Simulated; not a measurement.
# SbH₂+ (triplet): correlated methods under varied settings at distance Sb1–H2 = 3.153 Å

What do other methods and options give for SbH₂+ (triplet) at this geometry, and how long do they take?

Program: an electronic-structure code, Gaussian basis. Level of theory: the settings change from run to run. These are calculated values, not measurements.

13 further runs of the same task are left out: 11 that didn't finish, 2 set aside as unsound or not needed.

**1. What is computed**

The geometry derives from a PBE0/def2-TZVP stationary point (not a proven minimum). One bond is set to the value named and the two fragments are kept rigid. No spin-orbit coupling is included. Elements past krypton take def2 core potentials.

3 atoms, charge 1, spin multiplicity 3.

Atoms are counted from 1 here; the program's logs count them from 0.

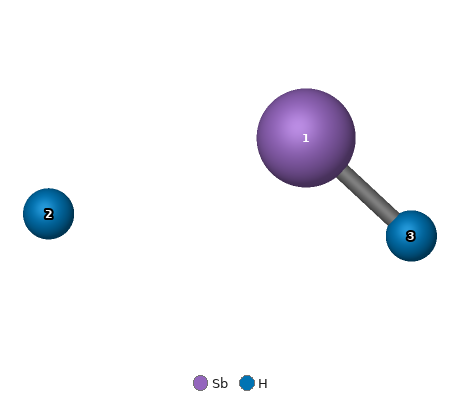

The geometry (antimony purple, hydrogen blue); atoms are numbered from 1 in the order of the file.

**2. HF/def2-SVPD**

File in.yaml:

```yaml
crystal:
  periodic: [false, false, false]
  atoms:
    - {symbol: Sb, position_ang: [0.000000, -0.019536, 0.010345]}
    - {symbol: H, position_ang: [0.000000, 1.542067, -2.728781]}
    - {symbol: H, position_ang: [0.000000, 0.817843, 1.479148]}
basis:
  gaussian: {orbitals: def2-SVPD}
total_charge: 1
magnetization: {spin_polarized: false, initial_magnetization: 2}
hamiltonian: {xc: hf, pseudopotentials: {relativity: scalar}}
output: {orbitals: {seedname: orbitals}}
```

Launch:

```console
> dft run in.yaml --threads 1 --pin off --events-out ev --progress --plain --max-ram 2393MiB
```

The program printed:

```text
Functional definition: HF
  name "HF"
  cite "Fock, Z. Phys. 61, 126 (1930) doi:10.1007/BF01340294"
  parent pbe
  exchange = exact_x
  correlation = 0
573 factors; integrals over basis functions are off by at most 3.6e-4 eV
mean field evaluation 1: about -6528.4093 eV, gradient 9.0e0 eV
mean field evaluation 2: about -6528.4176 eV, gradient 9.0e0 eV
mean field evaluation 4: about -6530.9402 eV, gradient 3.2e0 eV
mean field evaluation 8: about -6531.1132 eV, gradient 1.6e0 eV
mean field evaluation 16: about -6531.2191 eV, gradient 2.6e-6 eV
mean field evaluation 32: about -6531.0432 eV, gradient 8.8e-1 eV
mean field evaluation 64: about -6531.0468 eV, gradient 8.3e-5 eV
mean field -6531.21909190 eV, -240.0178746080 hartree, gradient 2.6e-6 eV, S^2 2.000000; 3 other end points of the search recorded, 0 dependent functions left out
reference -6531.21909190 eV, -240.0178746080 hartree; 13, 11 occupied and 35, 37 virtual orbitals, 573 factors
Total energy: -6531.21909190 eV, -240.0178746080 hartree
Relativity: scalar
```

It took 2.8 s on 1 thread of Intel Xeon at 2.50GHz, shared host.

**3. HF/def2-SVP**

File in.yaml:

```yaml
crystal:
  periodic: [false, false, false]
  atoms:
    - {symbol: Sb, position_ang: [0.000000, -0.019536, 0.010345]}
    - {symbol: H, position_ang: [0.000000, 1.542067, -2.728781]}
    - {symbol: H, position_ang: [0.000000, 0.817843, 1.479148]}
basis:
  gaussian: {orbitals: def2-SVP}
total_charge: 1
magnetization: {spin_polarized: true, initial_magnetization: 2}
hamiltonian: {xc: hf}
output: {forces: true, orbitals: {seedname: orbitals}}
```

Same command.

The program printed (excerpt; [...] marks lines left out):

```text
Functional definition: HF
  name "HF"
  cite "Fock, Z. Phys. 61, 126 (1930) doi:10.1007/BF01340294"
  parent pbe
[...]
437 factors; integrals over basis functions are off by at most 5.6e-4 eV
[...]
mean field -6531.27830177 eV, -240.0200505306 hartree, gradient 3.8e-6 eV, S^2 2.022523; 4 other end points of the search recorded, 0 dependent functions left out
[...]
reference -6531.27830177 eV, -240.0200505306 hartree; 13, 11 occupied and 23, 25 virtual orbitals, 437 factors
Total energy: -6531.27830177 eV, -240.0200505306 hartree
Atom 0 at     0.000000    -0.019536     0.010345 Å, force    -0.000000    -0.107770    -0.161018 eV/Å
Atom 1 at     0.000000     1.542067    -2.728781 Å, force     0.000000    -0.006873     0.072326 eV/Å
Atom 2 at     0.000000     0.817843     1.479148 Å, force     0.000000     0.114642     0.088692 eV/Å
Dipole moment:    -0.000000     0.055122     0.054359 e Å
```

Wall time 3 s (1 thread of Intel Xeon at 2.50GHz, shared host).

From the report: ⟨S²⟩ of the determinant 2.023 (pure triplet: 2.00).

**4. CASSCF(8,7)/def2-SVP**

Changes to in.yaml since step 3:

```diff
@@ -9,4 +9,5 @@
 total_charge: 1
-magnetization: {spin_polarized: true, initial_magnetization: 2}
-hamiltonian: {xc: hf}
-output: {forces: true, orbitals: {seedname: orbitals}}
+magnetization: {spin_polarized: false, initial_magnetization: 2}
+correlation: {active_space: {window: {electrons: 8, orbitals: 7}, states: [{multiplicity: 3, weights: [0.5, 0.5, 0.5, 1]}, {multiplicity: 5, weights: [1]}], root: 1}}
+scf: {lower_state_search: off}
+output: {forces: true}
```

The command is unchanged.

The program printed (excerpt; [...] marks lines left out):

```text
Functional definition: HF
  name "HF"
  cite "Fock, Z. Phys. 61, 126 (1930) doi:10.1007/BF01340294"
  parent pbe
[...]
746 factors; integrals over basis functions are off by at most 1.8e-7 eV
[...]
mean field -6531.17499617 eV, -240.0162541198 hartree, gradient 5.5e-6 eV, S^2 2.000000; 0 other end points of the search recorded, 0 dependent functions left out
reference -6531.17499617 eV, -240.0162541198 hartree; 13, 11 occupied and 23, 25 virtual orbitals, 746 factors
state -6531.87973061 eV, -240.0421526328 hartree
state -6531.74863633 eV, -240.0373350071 hartree
state -6530.46270685 eV, -239.9900779702 hartree
state -6528.84110457 eV, -239.9304851856 hartree
state -6530.19798081 eV, -239.9803494676 hartree
[...]
Total energy: -6531.74863633 eV, -240.0373350071 hartree
Atom 0 at     0.000000    -0.019536     0.010345 Å, force     0.000000    -0.432456    -0.316131 eV/Å
Atom 1 at     0.000000     1.542067    -2.728781 Å, force     0.000000     0.140807    -0.306583 eV/Å
Atom 2 at     0.000000     0.817843     1.479148 Å, force    -0.000000     0.291649     0.622714 eV/Å
Dipole moment:    -0.000000     0.031124     0.095104 e Å
Checks for a lower state left out: stability, starts, cluster_reference, orbital_swaps, neighbouring_geometries, increment
```

It took 4.5 s on 1 thread of Intel Xeon at 2.50GHz, shared host.

From the report: 1,225 determinants; active occupations (of the averaged states) 2.00, 1.96, 1.30, 1.01, 0.86, 0.83, 0.04.

**5. MP2 on ROHF/def2-SVPD**

File in.yaml:

```yaml
crystal:
  periodic: [false, false, false]
  atoms:
    - {symbol: Sb, position_ang: [0.000000, -0.019536, 0.010345]}
    - {symbol: H, position_ang: [0.000000, 1.542067, -2.728781]}
    - {symbol: H, position_ang: [0.000000, 0.817843, 1.479148]}
basis:
  gaussian: {orbitals: def2-SVPD, fitting: {mean_field: def2-universal-jkfit}}
total_charge: 1
magnetization: {spin_polarized: false, initial_magnetization: 2}
hamiltonian: {pseudopotentials: {relativity: scalar}}
correlation: {method: mp2, electrons: outside_noble_gas}
```

Launched as before.

The program printed (excerpt; [...] marks lines left out):

```text
Functional definition: HF
  name "HF"
  cite "Fock, Z. Phys. 61, 126 (1930) doi:10.1007/BF01340294"
  parent pbe
[...]
254 factors; integrals over basis functions are off by at most 6.1e-1 eV
[...]
mean field -6531.21906281 eV, -240.0178735389 hartree, gradient 1.3e-6 eV, S^2 2.000000; 7 other end points of the search recorded, 0 dependent functions left out
[...]
9 core orbitals not correlated: weight in the atoms' cores, before any rotation towards them, 0.999 or more for the frozen orbitals, at most 0.000 for the correlated occupied ones
reference -6531.21906281 eV, -240.0178735389 hartree; 4, 2 occupied and 35, 37 virtual orbitals, 254 factors
second order -1.62883786 eV of doubles, -0.05764318 eV of singles
Total energy: -6532.90554385 eV, -240.0798505740 hartree
Relativity: scalar
```

It took 3.3 s on 1 thread of Intel Xeon at 2.50GHz, shared host.

**6. MRCISD+Q(4,8)/def2-SVP**

File in.yaml:

```yaml
crystal:
  periodic: [false, false, false]
  atoms:
    - {symbol: Sb, position_ang: [0.000000, -0.019536, 0.010345]}
    - {symbol: H, position_ang: [0.000000, 1.542067, -2.728781]}
    - {symbol: H, position_ang: [0.000000, 0.817843, 1.479148]}
basis:
  gaussian: {orbitals: def2-SVP}
total_charge: 1
magnetization: {spin_polarized: false, initial_magnetization: 2}
correlation: {method: fic_mrcisd_q, electrons: outside_noble_gas, active_space: {window: {electrons: 4, orbitals: 8}}}
accuracy: high
```

Same command.

The program printed (excerpt; [...] marks lines left out):

```text
Functional definition: HF
  name "HF"
  cite "Fock, Z. Phys. 61, 126 (1930) doi:10.1007/BF01340294"
  parent pbe
[...]
785 factors; integrals over basis functions are off by at most 2.8e-9 eV
[...]
mean field -6531.17499617 eV, -240.0162541199 hartree, gradient 8.6e-8 eV, S^2 2.000000; 7 other end points of the search recorded, 0 dependent functions left out
reference -6531.17499617 eV, -240.0162541199 hartree; 13, 11 occupied and 23, 25 virtual orbitals, 785 factors
state -6532.16613408 eV, -240.0526777661 hartree
contracted CI cycle   1: correlation 0.00000000 eV, 0.0000000000 hartree, residual 7.72e0 eV
contracted CI cycle   2: correlation -1.11592475 eV, -0.0410094782 hartree, residual 1.65e0 eV
contracted CI cycle   3: correlation -1.18261416 eV, -0.0434602688 hartree, residual 5.71e-1 eV
contracted CI cycle   4: correlation -1.19004888 eV, -0.0437334897 hartree, residual 1.66e-1 eV
contracted CI cycle   5: correlation -1.19070740 eV, -0.0437576897 hartree, residual 4.25e-2 eV
contracted CI cycle   6: correlation -1.19074602 eV, -0.0437591089 hartree, residual 1.19e-2 eV
contracted CI cycle   7: correlation -1.19074925 eV, -0.0437592278 hartree, residual 3.71e-3 eV
contracted CI cycle   8: correlation -1.19074964 eV, -0.0437592421 hartree, residual 1.48e-3 eV
contracted CI cycle   9: correlation -1.19074970 eV, -0.0437592443 hartree, residual 6.07e-4 eV
contracted CI cycle  10: correlation -1.19074971 eV, -0.0437592446 hartree, residual 2.48e-4 eV
contracted CI cycle  11: correlation -1.19074971 eV, -0.0437592446 hartree, residual 8.50e-5 eV
contracted CI cycle  12: correlation -1.19074971 eV, -0.0437592446 hartree, residual 2.76e-5 eV
contracted CI cycle  13: correlation -1.19074971 eV, -0.0437592446 hartree, residual 1.06e-5 eV
state -6532.16613408 eV, -240.0526777661 hartree; corrected -6533.39541121 eV, -240.0978528675 hartree
Total energy: -6533.39541121 eV, -240.0978528675 hartree
```

Run time: 17 s. Hardware: 1 thread of Intel Xeon at 2.50GHz, shared host.

From the report: 390 determinants; active occupations 1.93, 1.00, 0.99, 0.04, 0.01, 0.01, 0.01, 0.01.

**7. NEVPT2(2,6)/def2-mTZVP**

File in.yaml:

```yaml
crystal:
  periodic: [false, false, false]
  atoms:
    - {symbol: Sb, position_ang: [0.000000, -0.019536, 0.010345]}
    - {symbol: H, position_ang: [0.000000, 1.542067, -2.728781]}
    - {symbol: H, position_ang: [0.000000, 0.817843, 1.479148]}
basis:
  gaussian: {orbitals: def2-mTZVP}
total_charge: 1
magnetization: {spin_polarized: false, initial_magnetization: 2}
correlation: {method: sc_nevpt2, electrons: outside_noble_gas, active_space: {window: {electrons: 2, orbitals: 6}, states: [{multiplicity: 3, weights: [0.5, 0.5]}]}}
scf: {lower_state_search: light}
output: {forces: true}
```

Launched as before.

The program printed (excerpt; [...] marks lines left out):

```text
Functional definition: HF
  name "HF"
  cite "Fock, Z. Phys. 61, 126 (1930) doi:10.1007/BF01340294"
  parent pbe
[...]
833 factors; integrals over basis functions are off by at most 1.9e-7 eV
[...]
mean field -6531.22211887 eV, -240.0179858472 hartree, gradient 2.0e-6 eV, S^2 2.000000; 7 other end points of the search recorded, 0 dependent functions left out
reference -6531.22211887 eV, -240.0179858472 hartree; 13, 11 occupied and 29, 31 virtual orbitals, 833 factors
state -6531.22098362 eV, -240.0179441275 hartree
state -6531.06199903 eV, -240.0121015516 hartree
state -6531.22098362 eV, -240.0179441275 hartree; corrected -6532.80375952 eV, -240.0761100689 hartree
state -6531.06199903 eV, -240.0121015516 hartree; corrected -6532.65046162 eV, -240.0704764751 hartree
WARN: 2 active orbitals are nearly empty or full. The corrections depend on them more than the energy does, and are more stable in an active space without them
[...]
Total energy: -6532.72711057 eV, -240.0732932720 hartree
Atom 0 at     0.000000    -0.019536     0.010345 Å, force    -0.000000    -0.286756    -0.249671 eV/Å
Atom 1 at     0.000000     1.542067    -2.728781 Å, force    -0.000000     0.071029    -0.119804 eV/Å
Atom 2 at     0.000000     0.817843     1.479148 Å, force     0.000000     0.215728     0.369475 eV/Å
Dipole moment:     0.000000     0.043383     0.072080 e Å
```

Wall time 26 s (1 thread of Intel Xeon at 2.50GHz, shared host).

From the report: 16 determinants; active occupations (of the averaged states) 1.00, 0.50, 0.50, 0.00, 0.00, 0.00. The report marks this result as in doubt.

**8. The runs in one table**

Where basis and cores are those of an earlier FCI/def2-SVP run (-6533.3939 eV), and the state is the same kind, the miss against it is given. † marks a result that the program doubts.

| level | correlated | functions | energy (eV) | from FCI (meV) | time |
| --- | --- | --- | --- | --- | --- |
| HF/def2-SVPD (relativity set) |  | 48 | -6531.2191 |  | 2.8 s |
| HF/def2-SVP |  | 36 | -6531.2783 | 2115.6 | 3 s |
| CASSCF(8,7)/def2-SVP (excited root 1 of an average) |  | 36 | -6531.7486 |  | 4.5 s |
| MP2 on ROHF/def2-SVPD (relativity set) | outside noble gas | 48 | -6532.9055 |  | 3.3 s |
| MRCISD+Q(4,8)/def2-SVP | outside noble gas | 36 | -6533.3954 | -1.5 | 17 s |
| NEVPT2(2,6)/def2-mTZVP (mean of several states) † | outside noble gas | 42 | -6532.7271 |  | 26 s |

**9. What came out**

| quantity | value |
| --- | --- |
| runs | 6 |
| quickest | HF/def2-SVPD (relativity set), 2.8 s |
| slowest | NEVPT2(2,6)/def2-mTZVP (mean of several states) †, 26 s |

In words: Total energies in different bases, with other cores or another treatment of relativity can't be set against each other. NEVPT2(2,6)/def2-mTZVP (mean of several states) † took 9 times as long as HF/def2-SVPD (relativity set); the jobs differ in more than the method. Hartree-Fock, CASSCF and CASCI lack dynamic correlation by design.
